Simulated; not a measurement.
Run report: Au₄P (charge −1), single-point calculation

Au₄P, charge −1, computed with RKS B3LYP-D4/def2-TZVPD.

The geometry comes from this level: B3LYP-D4/def2-SVPD.

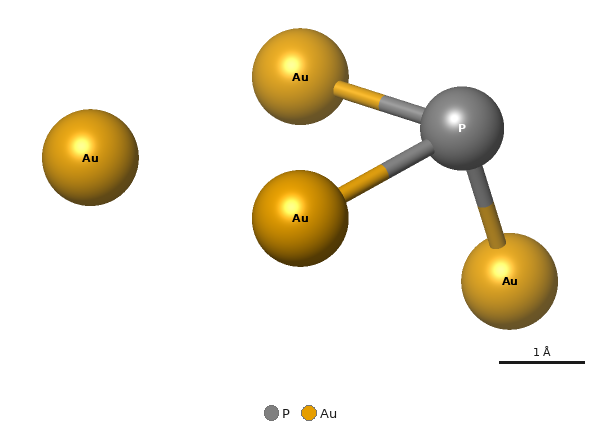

*The structure (ball-and-stick view, seen at a tilt). Sticks mark near contacts.*

## Input
```yaml
crystal:
  periodic: [false, false, false]
  atoms:
    - {symbol: P, position_ang: [0.269567, -1.637017, 0.144163]}
    - {symbol: Au, position_ang: [-0.542349, 2.610423, 1.080964]}
    - {symbol: Au, position_ang: [0.436220, -1.455166, -2.152710]}
    - {symbol: Au, position_ang: [-1.482171, -0.000495, 0.342987]}
    - {symbol: Au, position_ang: [1.318743, 0.482265, 0.584596]}
basis:
  gaussian: {orbitals: def2-TZVPD, initial_orbitals: start.molden}
total_charge: -1
hamiltonian: {xc: {name: B3LYP}, dispersion: d4}
scf: {omitted_lower_state_checks: [starts]}
output: {orbitals: {seedname: orbitals}}
```

Machine: 4 threads of Arm Neoverse V2, 23 GiB of memory available, shared host.

Launched with:
```bash
dft run in.yaml --threads 4 --pin off --events-out ev --progress --plain --max-ram 4787MiB
```

## What the program printed
```
Functional definition: B3LYP
  name "B3LYP"
  cite "Stephens, Devlin, Chabalowski & Frisch, J. Phys. Chem. 98, 11623 (1994) doi:10.1021/j100096a001"
  cite "Becke, Phys. Rev. A 38, 3098 (1988) doi:10.1103/PhysRevA.38.3098"
  cite "Lee, Yang & Parr, Phys. Rev. B 37, 785 (1988) doi:10.1103/PhysRevB.37.785"
  cite "Vosko, Wilk & Nusair, Can. J. Phys. 58, 1200 (1980) doi:10.1139/p80-159"
  parameter a0 = 0.2
  parameter ax = 0.72
  parameter ac = 0.81
  exchange = (1 - a0 - ax)*slater_x + ax*b88_x + a0*exact_x
  correlation = (1 - ac)*vwn_rpa_c + ac*lyp_c
these checks for a lower state are left out or cut short: starts
1878 factors; their error is unknown
mean field evaluation 1: about -24074.0697 eV, gradient 8.1e0 eV
mean field evaluation 2: about -24074.1323 eV, gradient 9.9e-2 eV
mean field evaluation 4: about -24074.2667 eV, gradient 3.2e-4 eV
mean field -24074.26669150 eV, -884.7129827887 hartree, gradient 2.2e-5 eV, S^2 0.000000; 0 other end points of the search recorded, 0 dependent functions left out
reference -24074.26692445 eV, -884.7129913494 hartree; 46, 46 occupied and 169, 169 virtual orbitals, 1878 factors
Total energy: -24074.95281344 eV, -884.7381973049 hartree
Checks for a lower state left out: starts
```

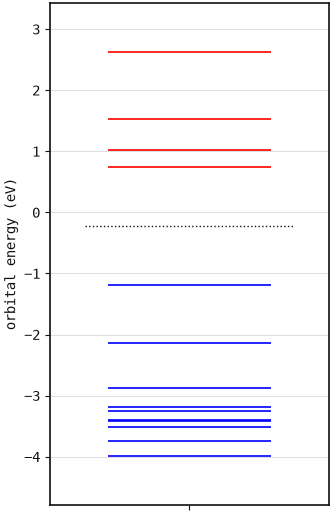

*Orbital energies near the frontier; the dotted line parts filled from empty levels, and levels within 0.02 eV of each other stand side by side.*

Highest filled −1.19 eV, lowest empty 0.75 eV, 1.94 eV apart.

## Key numbers

| quantity | value |
| --- | --- |
| outcome | converged |
| total energy | −24074.9528 eV |
| mean-field energy | −24074.2669 eV |
| dispersion energy | −0.6859 eV |
| SCF solution under orbital rotations | stable |
| HOMO | −1.19 eV |
| LUMO | 0.75 eV |
| wall time | 6.5 s (CPU time 24 s) |
| peak memory | 0.88 GiB |
